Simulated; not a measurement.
# Optical spectrum of HfS2 (model structure), level by level

Settings are changed, step by step, from a base run on HfS2 (model structure). The cell was made here by substitution or stacking, whether or not such a phase is known.

Program: an electronic-structure code. Level of theory: DFT, PBE, plane-wave PAW, default files, scalar-relativistic, independent-particle optical response without local fields. Results are calculated unless marked as measured.

### Step 1. The starting structure

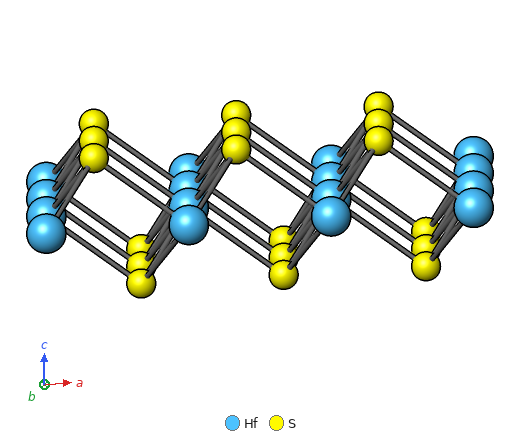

The starting structure, seen nearly edge on (hafnium blue, sulfur yellow). 3×3×1 cells are drawn. Some periodic images of atoms are drawn too.

The cell holds 3 atoms: 1 Hf and 2 S. Its edges and angles: a = 3.549 Å, b = 3.549 Å, c = 29.615 Å, α = 90.0°, β = 90.0°, γ = 60.0°. All Ti replaced by Hf in a single layer of TiS2. Vacuum lies along c. The height across the vacuum is the one that the program set for its solve, not the one typed.

### Step 2. Relaxation

The structure was built or cut out here, so it is relaxed before any spectrum is computed.

This step: DFT, PBE, plane-wave PAW, default files, scalar-relativistic, relaxation.

Input file input.yaml:

```yaml
crystal:
  lattice:
    - [3.54945476, 0.0, 0.0]
    - [1.77486281, 3.07383979, 0.0]
    - [0.0, 0.0, 18.80506101]
  atoms:
    - { symbol: Hf, position: [0.0, 0.0, 0.50008804] }
    - { symbol: S, position: [0.33278501, 0.33278501, 0.57730387] }
    - { symbol: S, position: [0.66604039, 0.66604039, 0.42269613] }
  periodic: [true, true, false]
kpoints:
  mp_grid: { grid: [7, 7, 1] }
scf:
  occupations: { method: fermi_dirac, width: 0.05 }
hamiltonian:
  xc: pbe
  pseudopotentials: { kind: paw }
output:
  forces: true
  stress: true
relax:
  f_tol: 0.02
  max_steps: 50
  cell: {}
```

Launch:

```
> dft run input.yaml --threads 4 --pin off --max-ram 8192MiB --backend cpu --events-out ev --progress --plain --runs-dir out
```

Numbers of over 12 decimals in the logs are rounded to 6 here.

Log:

```text
[...]
F+E_penalty+E_count = -17530.20165546 eV   max|allowed force component| = 7.491e-3 eV/Å   (the final SCF, on the basis selected at the relaxed cell)
  cell:  # Å, volume = 342.4028 Å³
    - [3.653834, -8.07359478482496e-5, 0]
    - [1.826986, 3.164273, 0]
    - [0, 0, 29.614816]
  atoms:
    - { symbol: Hf, position: [-0.000334013, -0.000334013, 0.317513] }
    - { symbol: S, position: [0.332912, 0.332912, 0.366288] }
    - { symbol: S, position: [0.666247, 0.666247, 0.268738] }
[key lines of the parts left out:]
SCF converged after 8 iterations
Free energy (F): -17530.201655 eV
Fermi energy:    -5.763268 eV
P = ½ c Tr σ = 0.0041 N/m
```

Run time: 5.9 s. Hardware: 4 threads of AMD EPYC 9R45, shared host; peak memory 0.67 GiB.

With the open boundary the program solves in a cell lengthened to 29.6 Å along the normal; volumes below are of that cell.

Step by step:

```
step  energy less that of the first step (eV)  largest force component (eV/Å)  volume (Å³)
   1                                   0.0000                          0.5073       323.11
   2                                  -0.0725                          0.2185       341.36
   3                                  -0.0741                          0.1222       345.08
   4                                  -0.0766                          0.0079       342.40
  5*                                  -0.0772                          0.0075       342.40
```

Relaxation steps marked * repeat the geometry before them on a plane-wave basis chosen anew for their cell, so energy and pressure can jump there.

The run keeps the 2 symmetry operations that it works with, so distortions that break them were not tested.

```
cell as run  before  after  change
      a (Å)   3.549  3.654  +2.9 %
      b (Å)   3.549  3.654  +2.9 %
```

The relaxed structure:

```cif
data_structure
_symmetry_space_group_name_H-M 'P 1'
_symmetry_Int_Tables_number 1
_cell_length_a 3.6538
_cell_length_b 3.6538
_cell_length_c 29.6148
_cell_angle_alpha 90.000
_cell_angle_beta 90.000
_cell_angle_gamma 60.000
_cell_volume 342.40
loop_
_atom_site_label
_atom_site_type_symbol
_atom_site_fract_x
_atom_site_fract_y
_atom_site_fract_z
_atom_site_occupancy
Hf1 Hf 0.99967 0.99967 0.31751 1
S2 S 0.33291 0.33291 0.36629 1
S3 S 0.66625 0.66625 0.26874 1
```

The relaxation ends with a largest force component of 0.0075 eV/Å.

### Step 3. Spectrum

With the density converged, the vertical transitions are summed over the zone.

This step: DFT, PBE, plane-wave PAW, default files, scalar-relativistic, independent-particle optical response without local fields.

Input file input.yaml:

```yaml
crystal:
  lattice:
    - [3.6538336442, -8.07359e-05, 0.0]
    - [1.8269863171, 3.1642726341, 0.0]
    - [0.0, 0.0, 17.89]
  atoms:
    - { symbol: Hf, position: [-0.000334013, -0.000334013, 0.500000718] }
    - { symbol: S, position: [0.332912296, 0.332912296, 0.5807413478] }
    - { symbol: S, position: [0.666247117, 0.666247117, 0.4192586522] }
kpoints:
  mp_grid: { grid: [7, 7, 1] }
scf:
  occupations: { method: fixed }
hamiltonian:
  xc: pbe
  pseudopotentials: { kind: paw }
output:
  optics:
    e_range: [0, 15]
    de: 0.05
    sigma: 0.1
    nscf_kmesh: { grid: [18, 18, 1] }
    bands: { spectra_wanted_up_to: 15 }
```

Log:

```text
[...]
Crystal: 3 atoms, lattice volume = 206.842 Å³
Basis set: ecut = 420 eV, 3935 PW (Γ)
Bands: 23, of which v1, the nominal top of the filled ones, is band 19 counted from 1 (18 counted from 0)
[...]
k-points: 16 of 49 (time reversal used)
[...]
SCF 1 converged in 11 iterations: F = -17530.201673 eV  dr2 = 1.20e-12
[...]
SCF converged after 11 iterations
Free energy (F): -17530.201673 eV
[...]
Fermi energy:    -1.444548 eV
[...]
(head of the table of spectra)
# eps_inf(xx yy zz) = 4.149647 4.149647 2.825131
# eps_inf_bands = all
# eps_inf_summed_bands(xx yy zz) = 4.135407 4.135407 2.810379
# eps_inf_completed(xx yy zz) = 4.149647 4.149647 2.825131
# k_sum = mesh_cells
# eps2_relative_error = 0.0012
# eps_inf_relative_error = 0.0038
# f_sum_n_eff(xx yy zz) = 21.189594 21.189590 21.120987 of n_electrons = 38.000000
# f_sum_n_eff_momentum_only(xx yy zz) = 22.968097 22.968096 22.969410
# n_bands = 60
# n_bands_set_by = photon_energy
# valid_up_to_ev = 20.511131
# evaluated_top_ev = 84.350000
# all_electron_strengths = true
# band_completion = completed
# lanczos_steps = 7
# wanted_up_to_ev = 15.000000
# change_inside_cells = 0.0002 (estimated)
```

The job ended after 25 s (4 threads; peak memory 1.9 GiB).

This step gave:

* static polarisability along x: 4.484 Å
* onset (0.5 % absorbance, or the direct gap if higher): 2.071 eV
* strongest absorbance peak: 2.571 eV
* peak absorbance: 20.71 %
* least direct gap on the mesh: 2.071 eV
* bands summed: 60
* spectra valid up to: 20.51 eV
* program's estimate of the k-sum error in Im epsilon: 0.12 %
* electrons in the f-sum: 21.19

The absorbance of the free sheet, E ∥ x or y has structure finer than the step of the table below, so its rows give means over 1 eV, whole bins alone (the curve runs from 0 to 15 eV). Peaks (eV: height): 2.5: 20.6, 4.6: 7.08, 5.3: 18.2, 6.3: 18.4, 8.8: 12.0, 9.8: 11.6, 13.3: 9.44.

Absorbance of the free sheet, E ∥ x or y against photon energy; means over each step:

```
photon energy (eV)  absorbance of the free sheet, E ∥ x or y (%)
                 1                                             0
                 2                                          3.90
                 3                                          9.99
                 4                                          3.52
                 5                                          9.08
                 6                                          15.2
                 7                                          13.3
                 8                                          9.40
                 9                                          9.90
                10                                          9.83
                11                                          6.31
                12                                          7.09
                13                                          7.42
                14                                          6.63
```

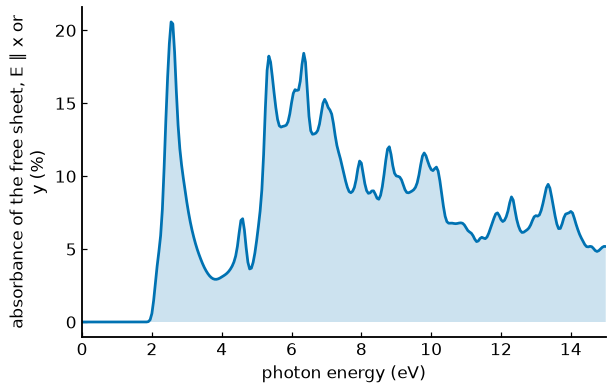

Absorbance of the free sheet, E ∥ x or y against photon energy.

### Step 4. Sum at the mesh points, 18×18×1

Without k·p interpolation the sum runs over the mesh points alone, as most programs do it; it is cheaper and noisier.

input.yaml: that of step 3 with these lines changed.

```diff
@@ -22,2 +22,3 @@
     nscf_kmesh: { grid: [18, 18, 1] }
+    kdotp_interpolation: "off"
     bands: { spectra_wanted_up_to: 15 }
```

Log:

```text
[...]
Crystal: 3 atoms, lattice volume = 206.842 Å³
Basis set: ecut = 420 eV, 3935 PW (Γ)
Bands: 23, of which v1, the nominal top of the filled ones, is band 19 counted from 1 (18 counted from 0)
[...]
k-points: 16 of 49 (time reversal used)
[...]
SCF 1 converged in 11 iterations: F = -17530.201673 eV  dr2 = 1.20e-12
[...]
SCF converged after 11 iterations
Free energy (F): -17530.201673 eV
[...]
Fermi energy:    -1.444548 eV
[...]
(head of the table of spectra)
# eps_inf(xx yy zz) = 4.150349 4.150349 2.825015
# eps_inf_bands = all
# eps_inf_summed_bands(xx yy zz) = 4.136109 4.136109 2.810263
# eps_inf_completed(xx yy zz) = 4.150349 4.150349 2.825015
# k_sum = mesh_points (output.optics.kdotp_interpolation: off)
# eps_inf_relative_error = 0.0002
# f_sum_n_eff(xx yy zz) = 21.192989 21.193022 21.125543 of n_electrons = 38.000000
# f_sum_n_eff_momentum_only(xx yy zz) = 22.967907 22.967909 22.969414
# n_bands = 60
# n_bands_set_by = photon_energy
# valid_up_to_ev = 20.671104
# evaluated_top_ev = 84.300000
# all_electron_strengths = true
# band_completion = completed
# lanczos_steps = 7
# wanted_up_to_ev = 15.000000
```

It took 15 s on 4 threads; peak memory 1.5 GiB.

Read-outs, printed or worked out from the files:

- static polarisability along x: 4.485 Å
- spectra valid up to: 20.67 eV

The sum runs over mesh points 0.11 Å⁻¹ apart with no interpolation, so peaks are partly noise of the mesh and static values carry its error.

The absorbance of the free sheet has structure finer than the step of the table below, so its rows give means over 0.5 eV, whole bins alone (the curve runs from 0 to 15 eV). Peaks (eV: height): base run 2.55: 20.6, 4.60: 7.08, 5.35: 18.2, 6.35: 18.4, 8.80: 12.0, 9.80: 11.6, 13.35: 9.44; sum at the mesh points, 18×18×1 2.80: 19.2, 5.35: 18.1, 5.75: 16.0, 6.10: 19.0, 7.10: 15.3, 8.85: 11.9, 9.75: 13.1.

The runs together. Table of absorbance of the free sheet by photon energy; means over each step:

```
photon energy (eV)  base run (%)  sum at the mesh points, 18×18×1 (%)
               1.5             0                                    0
               2.0          1.65                                 1.65
               2.5          15.3                                 14.9
               3.0          8.56                                 7.92
               3.5          3.89                                 4.81
               4.0          3.14                                 3.14
               4.5          5.31                                 5.30
               5.0          6.58                                 6.43
               5.5          15.5                                 15.8
               6.0          14.8                                 14.8
               6.5          15.1                                 14.8
               7.0          14.3                                 14.3
               7.5          10.3                                 10.4
               8.0          9.78                                 9.83
               8.5          9.32                                 9.14
               9.0          10.4                                 10.4
               9.5          9.46                                 9.45
              10.0          10.8                                 10.4
              10.5          7.29                                 7.63
              11.0          6.41                                 6.43
              11.5          5.86                                 5.89
              12.0          7.25                                 7.22
              12.5          7.03                                 6.98
              13.0          7.24                                 7.10
              13.5          7.88                                 8.02
              14.0          7.11                                 7.09
              14.5          5.26                                 5.27
```

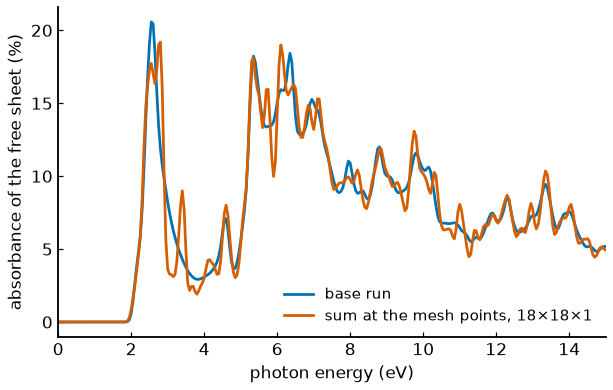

Absorbance of the free sheet, plotted against photon energy.

The static polarisability stays at 4.48 Å and the least direct gap stays at 2.07 eV, in 60 % of the base run's time.

### Step 5. Norm-conserving files

The geometry of step 3 again, with the potentials and the cutoff changed.

Another family of potentials for the same physics.

This step: DFT, PBE, plane waves, norm-conserving files, scalar-relativistic, independent-particle optical response without local fields.

input.yaml: that of step 4 with these lines changed.

```diff
@@ -15,3 +15,3 @@
   xc: pbe
-  pseudopotentials: { kind: paw }
+  pseudopotentials: { kind: nc }
 output:
@@ -22,3 +22,2 @@
     nscf_kmesh: { grid: [18, 18, 1] }
-    kdotp_interpolation: "off"
     bands: { spectra_wanted_up_to: 15 }
```

The cutoff isn't typed and follows the default for these files.

Log:

```text
[...]
Crystal: 3 atoms, lattice volume = 206.842 Å³
Basis set: ecut = 789.130201 eV, 10491 PW (Γ)
Bands: 16, of which v1, the nominal top of the filled ones, is band 12 counted from 1 (11 counted from 0)
[...]
k-points: 16 of 49 (time reversal used)
[...]
SCF 1 converged in 11 iterations: F = -2138.664370 eV  dr2 = 6.57e-9
[...]
SCF converged after 11 iterations
Free energy (F): -2138.664370 eV
[...]
Fermi energy:    -2.028378 eV
[...]
(head of the table of spectra)
# eps_inf(xx yy zz) = 4.088503 4.088498 2.798117
# eps_inf_bands = all
# eps_inf_summed_bands(xx yy zz) = 4.080950 4.080945 2.790120
# eps_inf_completed(xx yy zz) = 4.088503 4.088498 2.798117
# k_sum = mesh_cells
# eps2_relative_error = 0.0013
# eps_inf_relative_error = 0.0038
# f_sum_n_eff(xx yy zz) = 20.767196 20.767196 20.711894 of n_electrons = 24.000000
# f_sum_n_eff_momentum_only(xx yy zz) = 22.535724 22.535732 22.541075
# n_bands = 53
# n_bands_set_by = photon_energy
# valid_up_to_ev = 20.539602
# evaluated_top_ev = 84.400000
# band_completion = completed
# lanczos_steps = 10
# wanted_up_to_ev = 15.000000
# change_inside_cells = 0.0001 (estimated)
```

It took 42 s on 4 threads; peak memory 2.8 GiB; 2.7 min of CPU time.

Numbers from this step:

| Item | Value |
| --- | --- |
| static polarisability along x | 4.397 Å |
| onset (0.5 % absorbance, or the direct gap if higher) | 2.100 eV |
| strongest absorbance peak | 2.589 eV |
| peak absorbance | 20.72 % |
| least direct gap on the mesh | 2.100 eV |
| bands summed | 53 |
| spectra valid up to | 20.54 eV |
| program's estimate of the k-sum error in Im epsilon | 0.13 % |
| electrons in the f-sum | 20.77 |

The absorbance of the free sheet has structure finer than the step of the table below, so its rows give means over 1 eV, whole bins alone (the curve runs from 0 to 15 eV). Peaks (eV: height): base run 2.5: 20.6, 4.6: 7.08, 5.3: 18.2, 6.3: 18.4, 8.8: 12.0, 9.8: 11.6, 13.3: 9.44; norm-conserving files 2.6: 20.7, 5.3: 18.4, 6.3: 18.4, 8.8: 12.1, 9.8: 11.6, 12.3: 8.84, 13.3: 9.31.

The runs together. Absorbance of the free sheet against photon energy; means over each step:

```
photon energy (eV)  base run (%)  norm-conserving files (%)
                 1             0                          0
                 2          3.90                       3.48
                 3          9.99                       10.2
                 4          3.52                       3.48
                 5          9.08                       8.94
                 6          15.2                       15.2
                 7          13.3                       13.3
                 8          9.40                       9.39
                 9          9.90                       9.95
                10          9.83                       9.89
                11          6.31                       6.37
                12          7.09                       7.20
                13          7.42                       7.46
                14          6.63                       6.34
```

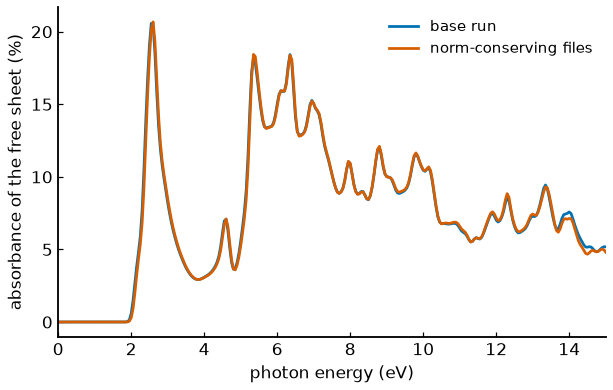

Absorbance of the free sheet against photon energy.

The static polarisability goes from 4.48 to 4.40 Å, the least direct gap goes from 2.07 to 2.10 eV, the onset goes from 2.07 to 2.10 eV and the strongest peak goes from 2.57 to 2.59 eV, at 1.7 times the base run's time.

### Step 6. Runs side by side

Times are for 4 threads of AMD EPYC 9R45, shared host. Results by setting:

```
no.                                                run  static polarisability along x (Å)  least direct gap on the mesh (eV)  time  memory (GiB)
  1                                           spectrum                              4.484                              2.071  25 s           1.9
  2  sum at the mesh points, 18×18×1 (k not converged)                              4.485                              2.071  15 s           1.5
  3                              norm-conserving files                              4.397                              2.100  42 s           2.8
```

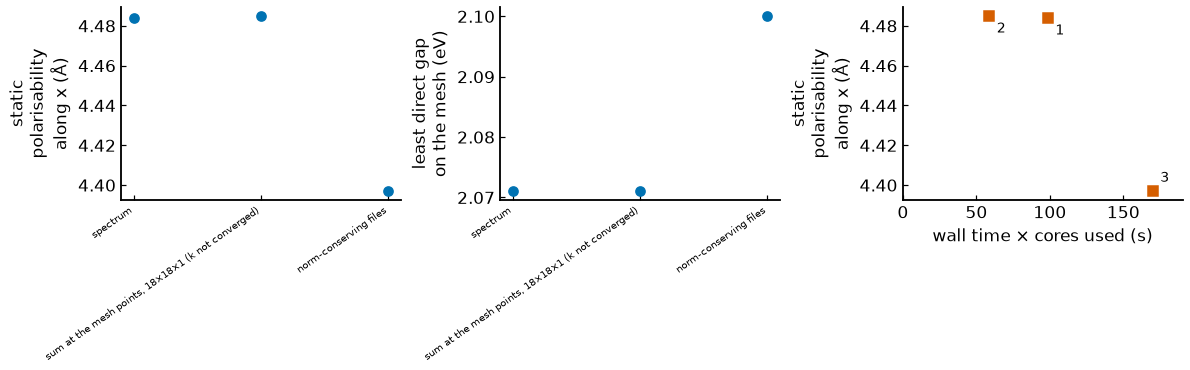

The series as plots; the last panel sets the first result against cost, with the runs numbered as in the table.

### Step 7. Outcome

- static polarisability along x: 4.48 Å
- onset (0.5 % absorbance, or the direct gap if higher): 2.07 eV
- strongest absorbance peak: 2.57 eV
- peak absorbance: 20.7 %

**Reading.** The static polarisability moves most in “norm-conserving files” (-2 %). It changes by under 1 % in “sum at the mesh points, 18×18×1”. Lines 0.1 eV wide carry a tail of absorption under the direct gap, past the threshold already at 1.99 eV. Across the runs of step 6 the static polarisability along x runs from 4.397 Å (norm-conserving files) to 4.485 Å (sum at the mesh points, 18×18×1 (k not converged)), while the wall time spans a factor of 2.9. Excitons and phonon-assisted transitions are missing, and so are local fields; PBE gaps are as a rule too small, which pulls the onset down and the polarisability up. In the base run ε includes the program's bounded estimate of what the bands above those summed add. Spin-orbit coupling is left out although heavy atoms are present. In the base run the cell is 17.9 Å high, and the in-plane polarisability is (ε − 1) times that height over 4π; a run in another cell uses its own height.

[Logs are printed without paths, hosts, clocks, repeated set-up lines and the standing remarks that a program may print on its own settings, such as how far it seeks lower states.]

[Hosts, paths, dates, database ids (printed as entryN), source tags and the programs' standing remarks are cut or masked in the printed files.]
